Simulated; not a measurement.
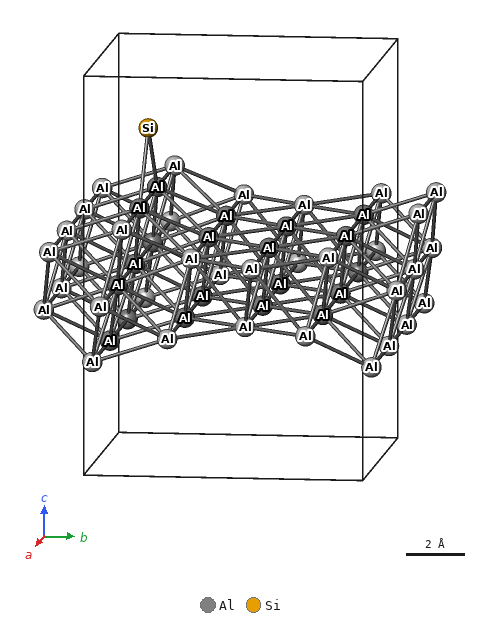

The structure as given in the input (ball-and-stick view of the cell of the calculation, with the vacuum cut short, seen slightly off an axis; neighbours outside the cell are drawn fainter). An atom can appear more than once, as a periodic image.

Single-point calculation, with input and output: Al18Si

Al18Si (slab, 19 atoms in the cell), computed with DFT PBE+D3(BJ), scalar-relativistic, plane waves, PAW, PAW set soft_1, no spin polarisation.

The structure derives from a Materials Project entry. Figures and captions count atoms from 1; the log counts them from 0 in places.

**The input**
```yaml
crystal:
  lattice:
    - [5.6288445223, 0.0, 0.0]
    - [-1.4072111306, 9.557074901, 0.0]
    - [0.0, 0.0, 22.2039053212]
  atoms:
    - { symbol: Al, position: [0.2662603469, 0.0650413877, 0.1801484893] }
    - { symbol: Al, position: [0.7662603469, 0.0650413877, 0.1801484893] }
    - { symbol: Al, position: [0.3355354915, 0.3421419659, 0.2243742666] }
    - { symbol: Al, position: [0.8355354915, 0.3421419659, 0.2243742666] }
    - { symbol: Al, position: [0.1493905204, 0.5975620815, 0.2332194219] }
    - { symbol: Al, position: [0.6493905204, 0.5975620815, 0.2332194219] }
    - { symbol: Al, position: [0.4632455493, 0.8529821972, 0.2420645774] }
    - { symbol: Al, position: [0.9632455493, 0.8529821972, 0.2420645774] }
    - { symbol: Al, position: [0.0317356338, 0.1259632342, 0.2882318169] }
    - { symbol: Al, position: [0.5317356338, 0.1259632342, 0.2882318169] }
    - { symbol: Al, position: [0.0992832813, 0.397807908, 0.3382532408] }
    - { symbol: Al, position: [0.5992832813, 0.397807908, 0.3382532408] }
    - { symbol: Al, position: [0.4111697582, 0.6531334834, 0.3449408052] }
    - { symbol: Al, position: [0.9111697582, 0.6531334834, 0.3449408052] }
    - { symbol: Al, position: [0.224403489, 0.90566892, 0.3530952724] }
    - { symbol: Al, position: [0.724403489, 0.90566892, 0.3530952724] }
    - { symbol: Al, position: [0.2954191356, 0.1744405693, 0.3965025609] }
    - { symbol: Al, position: [0.7954191356, 0.1744405693, 0.3965025609] }
    - { symbol: Si, position: [0.5454191356, 0.1744405693, 0.5090953667] }
basis:
  ecutwfc: 420
kpoints:
  mp_grid: { grid: [5, 3, 1] }
hamiltonian:
  xc: pbe
  pseudopotentials: { kind: paw, paw: { folder: soft_1 } }
  dispersion: d3bj
scf:
  occupations: { method: gaussian, width: 0.1 }
output:
  forces: true
  eigenvalues: true
  write_density: true
  write_potential: true
  elf: true
  volumetric_format: npy
efield:
  axis: 3
  dipole_correction: true
  ramp_width: 0.04
```

Run on 1 thread of Arm Neoverse V2, 24 GiB of memory available, shared host.

Command:
```bash
dft run input.yaml --threads 1 --pin off --max-ram 3072MiB --backend cpu --events-out ev --progress --plain --runs-dir out
```

**What the program printed**
```
Engine: dft, aarch64-unknown-linux-gnu
Pseudopotentials: kind: paw
Pseudopotential: Al, paw, valence charge 3, recommended cutoff 420 eV (normal), [file]
Pseudopotential: Si, paw, valence charge 4, recommended cutoff 420 eV (normal), [file]
Functional definition: PBE
  parameter kappa = 0.804
  parameter beta = 0.06672455060314922
  exchange = pbe_x(kappa = kappa, mu = beta*pi^2/3)
  correlation = pbe_c(beta = beta)
Crystal: 19 atoms, lattice volume = 1194.465 Å³
Basis set: ecut = 420 eV, 23335 PW (Γ), exchange–correlation on 80×144×300 points (8 copies of the dense FFT grid, shifted against one another)
Bands: 48, of which v1, the nominal top of the filled ones, is band 29 counted from 1 (28 counted from 0)
Symmetry: 1 space group operations
Space group: P1 (ITA 1), of the structure as read, at distance tolerance 1.1e-4 Å
k-points: 8 of 15 (time reversal used)
Non-local potential: Al, projectors of the file, l = 0: 2, l = 1: 2, l = 2: 1
Non-local potential: Si, projectors of the file, l = 0: 2, l = 1: 2, l = 2: 1
PAW form: soft (Blöchl's): semilocal exchange-correlation on the pseudo side does not see the compensation charge
PAW one-centre angular grid: Al, 110 points (default); XC on 64 Gauss nodes
PAW one-centre angular grid: Si, 110 points (default); XC on 64 Gauss nodes
Initial density: superposition of atomic densities (neutral atoms: chi_scale 0, normalization atom)
Initial wavefunctions: pseudopotential atomic-orbital guess
Functional: x = pbe(κ = 0.804, μ = 0.2195149727645171), c = pbe(β = 0.06672455060314922)
SCF iter   1: F=—  HF=-10310.400538 eV  |F-HF|=—  |Δ(HF+E_count)|=         —  Δρ=1.62e-2  dr2=2.65e1  ethr=3.10e-3  p=-0.000 e·Å  D=-4.97e-9 V/Å  ΔV_dip=0.00 eV  dr2_dipole=1.43e0  V_vac-E_F(+/−)=6.11/6.11 eV  ⟨swp⟩=9.2  Hψ=2446  notcnv=0
efield: sawtooth ramp at fractional position 0.8246 (placed from the atoms, in the widest stretch of the axis that holds none; the zero of the levels goes with the place), width 0.0400; the density the first Hamiltonian is built on has a dipole p = -0.000 e·Å; the dipole correction subtracts the counter field D = -4.97e-9 V/Å, which shifts the + side's vacuum level by +0.00 eV against the − side's; the planar-averaged density in the ramp window peaks in size at 6.9e-9 e/Å³
preconditioner: auto → LDOS  [metal: Δε(μ)=0.048 eV  Ē_g=6.043 eV  σ=0.100 eV  W_gap=0.26  n_scr=98 (ndim 8)  ℏωp=8.2 eV  f_vac=0.544  D(μ)=10.14/eV (n_scr^D=30)  β→1.0]
SCF iter   2: F=—  HF=-10307.258395 eV  |F-HF|=—  |Δ(HF+E_count)|=    3.14e0  Δρ=1.27e-2  dr2=1.57e1  ethr=3.10e-3  p=0.045 e·Å  D=6.87e-3 V/Å  ΔV_dip=-0.15 eV  dr2_dipole=3.64e0  V_vac-E_F(+/−)=3.94/4.09 eV  ⟨swp⟩=4.0  Hψ=895  notcnv=0  defer=77
SCF iter   3: F=—  HF=-10306.727445 eV  |F-HF|=—  |Δ(HF+E_count)|=   5.31e-1  Δρ=4.18e-3  dr2=1.72e0  ethr=3.10e-3  p=-0.125 e·Å  D=-1.90e-2 V/Å  ΔV_dip=0.42 eV  dr2_dipole=4.55e-1  V_vac-E_F(+/−)=4.78/4.36 eV  ⟨swp⟩=3.2  Hψ=672  notcnv=0  defer=80
SCF iter   4: F=—  HF=-10306.632325 eV  |F-HF|=—  |Δ(HF+E_count)|=   9.51e-2  Δρ=1.52e-3  dr2=2.81e-1  ethr=2.96e-3  p=-0.073 e·Å  D=-1.11e-2 V/Å  ΔV_dip=0.25 eV  dr2_dipole=6.15e-2  V_vac-E_F(+/−)=4.48/4.23 eV  ⟨swp⟩=1.0  Hψ=377  notcnv=0  defer=80
SCF iter   5: F=—  HF=-10306.617406 eV  |F-HF|=—  |Δ(HF+E_count)|=   1.49e-2  Δρ=2.60e-4  dr2=1.90e-3  ethr=4.84e-4  p=-0.058 e·Å  D=-8.82e-3 V/Å  ΔV_dip=0.20 eV  dr2_dipole=2.12e-4  V_vac-E_F(+/−)=4.34/4.14 eV  ⟨swp⟩=2.0  Hψ=394  notcnv=0  defer=80
SCF iter   6: F=—  HF=-10306.617490 eV  |F-HF|=—  |Δ(HF+E_count)|=   8.42e-5  Δρ=1.34e-4  dr2=1.24e-3  ethr=3.28e-6  p=-0.060 e·Å  D=-9.13e-3 V/Å  ΔV_dip=0.20 eV  dr2_dipole=2.25e-4  V_vac-E_F(+/−)=4.33/4.12 eV  ⟨swp⟩=3.1  Hψ=622  notcnv=0  defer=80
SCF iter   7: F=—  HF=-10306.617469 eV  |F-HF|=—  |Δ(HF+E_count)|=   2.12e-5  Δρ=3.37e-5  dr2=1.29e-4  ethr=2.14e-6  p=-0.062 e·Å  D=-9.36e-3 V/Å  ΔV_dip=0.21 eV  dr2_dipole=4.70e-5  V_vac-E_F(+/−)=4.33/4.12 eV  ⟨swp⟩=2.0  Hψ=355  notcnv=0  defer=80
SCF iter   8: F=—  HF=-10306.617478 eV  |F-HF|=—  |Δ(HF+E_count)|=   9.24e-6  Δρ=8.67e-6  dr2=3.08e-6  ethr=2.23e-7  p=-0.061 e·Å  D=-9.21e-3 V/Å  ΔV_dip=0.20 eV  dr2_dipole=1.47e-7  V_vac-E_F(+/−)=4.33/4.12 eV  ⟨swp⟩=2.0  Hψ=457  notcnv=0  defer=80
SCF iter   9: F=—  HF=-10306.617468 eV  |F-HF|=—  |Δ(HF+E_count)|=   9.48e-6  Δρ=3.69e-6  dr2=6.48e-7  ethr=5.31e-9  p=-0.061 e·Å  D=-9.18e-3 V/Å  ΔV_dip=0.20 eV  dr2_dipole=7.28e-8  V_vac-E_F(+/−)=4.33/4.12 eV  ⟨swp⟩=2.2  Hψ=643  notcnv=0  defer=80
SCF iter  10: F=-10306.617469 eV  HF=-10306.617469 eV  |F-HF|=1.66e-8  |Δ(HF+E_count)|=   1.44e-7  Δρ=9.28e-7  dr2=4.30e-8  ethr=1.72e-10  p=-0.061 e·Å  D=-9.18e-3 V/Å  ΔV_dip=0.20 eV  dr2_dipole=1.85e-9  V_vac-E_F(+/−)=4.33/4.12 eV  ⟨swp⟩=29.1  Hψ=4480  notcnv=0
SCF 1 converged in 10 iterations: F = -10306.617469 eV  dr2 = 4.30e-8
  greatest PAW one-centre occupation: 0.735 electrons in one spin orbital (limit 2), on the Si atom at site 18 (counted from 0), in its partial waves of l = 0
```

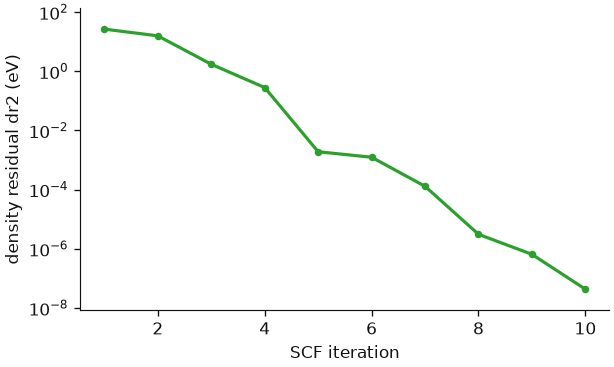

Convergence of the self-consistent field: density residual dr2 against the SCF iteration. The residual falls at every step.

```
WARN: The output density's exchange-correlation potential varies sharply where the density is thin. Do not read a vacuum level from v_tot or v_xc, or from such a field of the output density. On a cell that repeats whose density bears no net charge and no dipole along the vacuum's axis use v_es (v_loc + v_h of the components); under efield.dipole_correction with no amplitude use v_es + v_field, which holds any external_charges[].barrier, or the levels of the report's work_function block, which leave it out; under a non-zero efield.amplitude the vacuum is tilted and has no level; on a cell that repeats and bears such a dipole with no correction it is tilted too, and efield.dipole_correction with no amplitude gives each side of its ramp a level where efield: is served; in a cell that repeats whose density bears a net charge (total_charge, or a fill off its count) it is curved and has none; of a slab under crystal.periodic whose density bears no net charge use v_es, which has a level on each side, short of where the two are joined; of another it falls or rises all the way out and has none; of a slab beside external_charges read slab_vacuum_level instead, which it has where they leave it neutral. The grid or the basis barely resolves most such structure, and the values can differ between equally converged runs; as a rule a tighter scf.convergence.dr2_threshold does not remove it. Where the density itself ripples (under the LDA too) a higher basis.ecutwfc lessens it. The files hold the spikes' plane waves up to the density's cutoff. Files: v_tot_of_output_density and the like, and their columns of v_z.tsv (output.write_potential); v_xc_of_output_density and the like, and their columns of v_comp_z.tsv (output.write_potential_components). Measured: with its Gaussian average of σ = 0.25 Å subtracted twice, the exchange-correlation potential is over 0.1 eV at 153 of the grid points where the equally averaged density (valence and model cores) is under 1e-3 e/Å³, and 0.255 eV at the most among them, at an averaged density of 9.6e-4 e/Å³. The input density's (outcome.potential() and, of a run that writes arrays, v_tot and v_xc) is over 0.1 eV, so measured, at 152 points of its own thin density, 0.255 eV at the most. See output.write_potential in the manual, Limitations
SCF converged after 10 iterations
Free energy (F): -10306.617469 eV
Harris-Foulkes:  -10306.617469 eV  (|F-HF|=1.66e-8)
Internal energy: -10306.564185 eV  (E = F + TS)
E sigma→0 (E₀):  -10306.590827 eV
Entropy (-TS):   -0.053284 eV (-2.804 meV/atom)
Fermi energy:    -0.956489 eV
Dipole field:    D = -0.009153 V/Å  (p = -0.060422 e·Å, saw-weighted, corrected)
Work function:   Φ+ = 4.3257 eV   Φ− = 4.1224 eV
Levels:          The Fermi level and band energies are counted from a zero that moves with the ramp; work functions are not
--- Per-component energies (eV) ---
  E_band       = -287.890470
  E_kinetic    = 411.296761
  E_local      = -10211.172628  (includes V_loc(G=0)·N_el)
  E_nonlocal   = 205.243404
  E_hartree    = 4957.576421
  E_xc         = -714.390844
  E_vxc        = -544.917244  (∫ρ·V_xc dr)
  E_paw        = -8959.028078  (= ΣΔE_a)
  E_vpaw       = -63.003555  (= ΣTr[D̂ρ^β])
  E_aug_tail   = 0.000008  (compensation charges beyond the density's cutoff)
  E_efield     = 0.000277  (sawtooth field / dipole correction)
  E_vefield    = -0.476394  (∫n·V_field dr)
  E_ewald      = 4007.725446
  E_disp       = -3.814950  (pairwise vdW)
  E_smearing   = -0.053284  (= −TS)
  E_closure    = -0.000000  (closes the sum)
  Σ components = -10306.617469   (vs F -10306.617469, Δ=0.00e0)
--- Forces (eV/Å), atoms counted from 1 ---
  atom   1  Al     0.04646400     0.16988855     0.02598908
  atom   2  Al    -0.04527708     0.15922959     0.02082439
  atom   3  Al    -0.07521972     0.04882812     0.09312802
  atom   4  Al     0.07208517     0.05434868     0.05926017
  atom   5  Al    -0.00191995    -0.00273954    -0.01781891
  atom   6  Al     0.00347080     0.02927381     0.00823467
  atom   7  Al    -0.02616952    -0.18098321    -0.05349028
  atom   8  Al     0.00034326    -0.19986293    -0.07143510
  atom   9  Al     0.00762609    -0.02256410     0.12384540
  atom  10  Al    -0.00822931    -0.01731283     0.15355053
  atom  11  Al     0.01164005    -0.01343589    -0.03605353
  atom  12  Al     0.01539829     0.06639490    -0.00093157
  atom  13  Al     0.01140682     0.04963164     0.00864259
  atom  14  Al    -0.00222025     0.07424166     0.00085630
  atom  15  Al    -0.03127952    -0.15115893     0.01308416
  atom  16  Al     0.02346744    -0.14397651     0.03453486
  atom  17  Al     0.26787477     0.05871011     0.99837621
  atom  18  Al    -0.28038677     0.10366961     1.00640720
  atom  19  Si     0.01092653    -0.08220951    -2.36696721
  max |Σ_I F_I| component: 3.70e-5 eV/Å
--- Band table (eV; the first three rows and the last of 8) ---
  k-point 0: bands = ["-11.2079", "-9.6328", "-9.5083", "-9.0142", "-7.7906", "-7.0481", "-6.8852", "-6.5569", "-6.5369", "-5.7815", "-5.6260", "-5.4350", "-4.9323", "-4.7591", "-4.4537", "-4.3659", "-4.3135", "-4.0811", "-3.4008", "-3.2538", "-3.1880", "-3.0175", "-2.7693", "-2.5334", "-2.0437", "-2.0216", "-1.9076", "-1.7770", "-1.5018", "-1.4611", "-1.1347", "-0.8478", "-0.4812", "-0.3540", "0.2873", "0.6298", "0.6710", "0.7656", "0.9028", "1.0165", "1.2028", "1.2649", "1.4113", "1.5758", "1.6453", "1.8632", "2.0534", "2.2471"]
  k-point 1: bands = ["-11.0566", "-10.4146", "-8.9840", "-8.3603", "-7.8286", "-7.5976", "-6.7526", "-6.6222", "-6.4242", "-6.0009", "-5.8750", "-5.3242", "-5.2900", "-4.8011", "-4.4347", "-4.3242", "-4.2586", "-3.7909", "-3.6294", "-3.3578", "-3.1351", "-2.8745", "-2.5296", "-2.3266", "-2.1920", "-2.0466", "-1.7940", "-1.4099", "-1.0829", "-0.9174", "-0.8588", "-0.7076", "-0.3751", "-0.2615", "-0.1746", "-0.0743", "0.1729", "0.2277", "0.5488", "0.6920", "0.9719", "1.2658", "1.4732", "1.6212", "1.8754", "1.9460", "2.3047", "2.3933"]
  k-point 2: bands = ["-11.0187", "-9.5491", "-9.2205", "-8.8384", "-8.2184", "-7.7272", "-7.1961", "-6.9457", "-6.6354", "-6.0325", "-5.9118", "-5.2943", "-4.9566", "-4.6379", "-4.5657", "-4.3679", "-3.8879", "-3.6734", "-3.2708", "-3.2348", "-2.8434", "-2.8290", "-2.6868", "-2.4889", "-2.3928", "-1.9293", "-1.7594", "-1.4172", "-1.2448", "-0.9738", "-0.8034", "-0.6320", "-0.5526", "-0.2063", "-0.1063", "0.2560", "0.3966", "0.6522", "1.0436", "1.0567", "1.2422", "1.4281", "1.7955", "1.8787", "2.0154", "2.2121", "2.4141", "2.4658"]
  k-point 7: bands = ["-10.3904", "-9.4703", "-9.3043", "-8.9409", "-8.3744", "-8.0078", "-7.6573", "-7.0433", "-6.8133", "-6.2776", "-6.0113", "-5.8562", "-5.6410", "-5.4089", "-4.7502", "-4.1547", "-3.5870", "-3.3097", "-3.1824", "-3.0250", "-2.5815", "-2.4173", "-2.3586", "-2.2495", "-1.8051", "-1.6958", "-0.9069", "-0.8286", "-0.7055", "-0.5307", "-0.3952", "-0.3386", "-0.1827", "0.1286", "0.3184", "0.4092", "0.5945", "0.6996", "0.9769", "1.1428", "1.3125", "1.5407", "1.6354", "1.7193", "1.8865", "2.0758", "2.3617", "2.4908"]
```

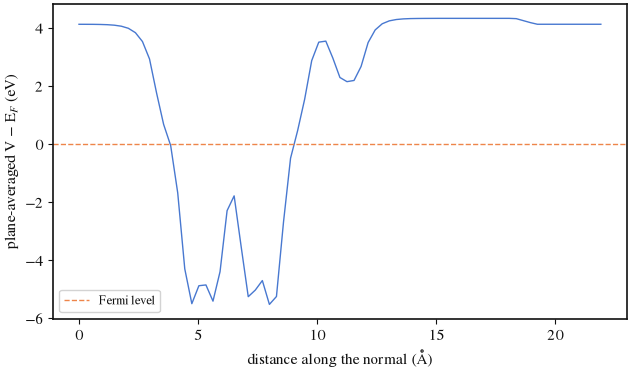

Plane average of the electrostatic potential energy of an electron across the cell, from the Fermi level. The vacuum level lies 4.33 eV above the Fermi level on the upper side and 4.12 eV on the lower.

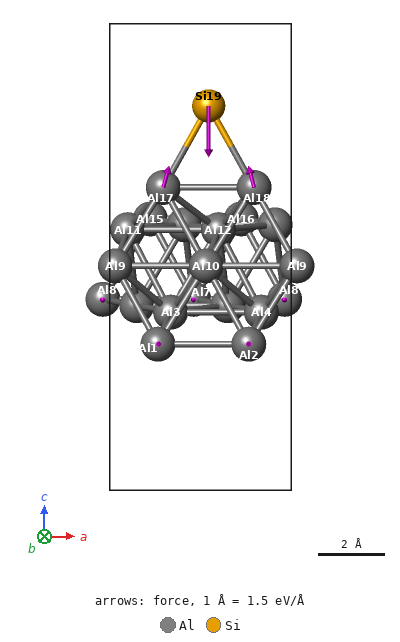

Forces on the atoms as pink arrows (ball-and-stick view of the cell of the calculation, with the vacuum cut short, along the b axis; atoms are numbered from 1 in the order of the input); the smallest are left out. The largest act on Si19 (2.37 eV/Å); Al18 (1.05 eV/Å); Al17 (1.04 eV/Å). The geometry is not a stationary point of this energy.

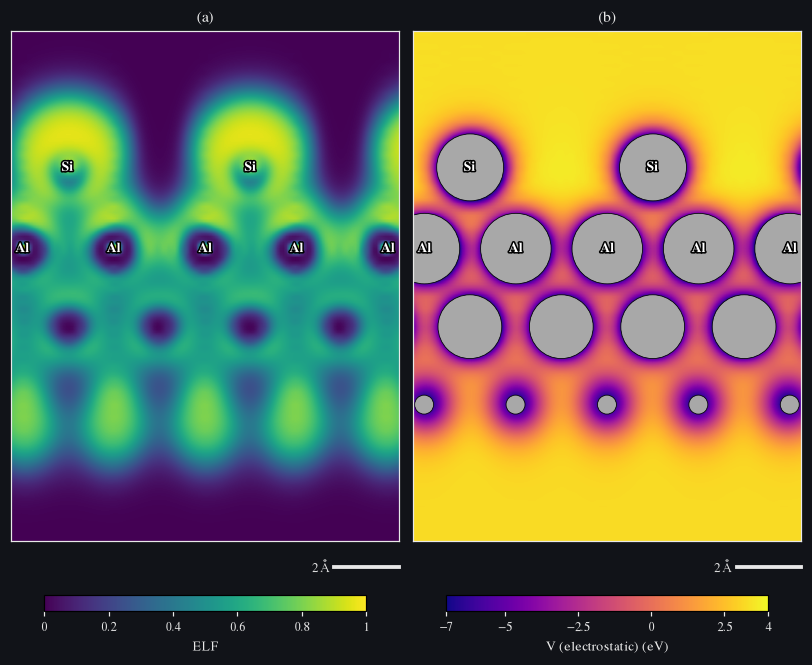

(a) electron localisation function; (b) electrostatic potential (local pseudopotential plus Hartree) felt by an electron on the (010) plane of the calculation cell, a cut from vacuum to vacuum. Grey discs, where drawn, cover atomic cores. The section cuts through Al and Si sites. Al–Si (2.87 Å): the ELF is about 0.80 at the midpoint. Al–Al (2.81 Å): the ELF peaks at about 0.60 between the atoms. Core electrons are frozen (PAW), so the fields are smoothed inside the atomic spheres.

**Key numbers**

```tsv
quantity	value
outcome	converged
electrons treated	58
free energy	−10306.6175 eV
work function, top face	4.33 eV
work function, bottom face	4.12 eV
Fermi energy	−0.956 eV
gap on the k-point mesh	none (metallic)
work function (upper face)	4.33 eV
largest force (length of the vector)	2.368 eV/Å
wall time	64 s
peak memory	1.1 GiB
```

The program warns: the exchange-correlation potential is rough where the density is thin.
